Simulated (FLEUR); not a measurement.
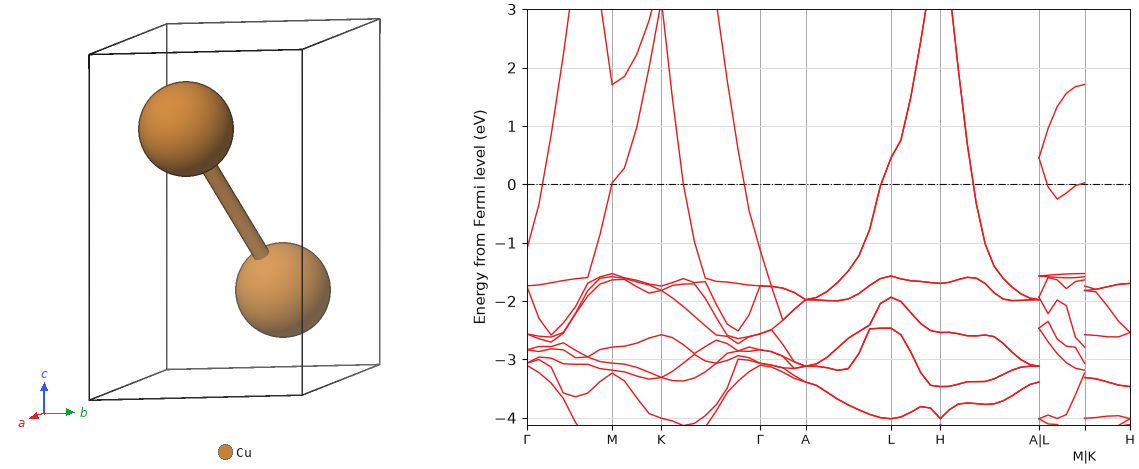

Band structure, beside the structure. Energies are counted from the Fermi level.

Calculation on hcp Cu, space group P6_3/mmc (No. 194), 2 atoms in the cell; a = 2.534 Å, c = 4.113 Å (hexagonal axes).

FLEUR; SCAN, all-electron, no spin polarisation, no spin-orbit coupling, 12×12×7 k mesh, Fermi-Dirac smearing of 0.05 eV.

**Metal, semiconductor or insulator?**

A metal: 2 bands cross the Fermi level along this path.

The meta-GGA is that of a development version, with a GGA for the radial functions and cores and without core tails. This isn't the form of Cu at room conditions, which is fcc. Bands are joined in order of energy, so crossings between the computed points show as kinks or gaps.

Cost: the SCAN band structure behind this (2 atoms in its input) took 44 s (wall time) on one thread of Arm Neoverse V1. Command: `inpgen -f crystal.txt -profile fastHighL; fleur_MPI; fleur_MPI (bands)`. The host was shared, so the time is rough.
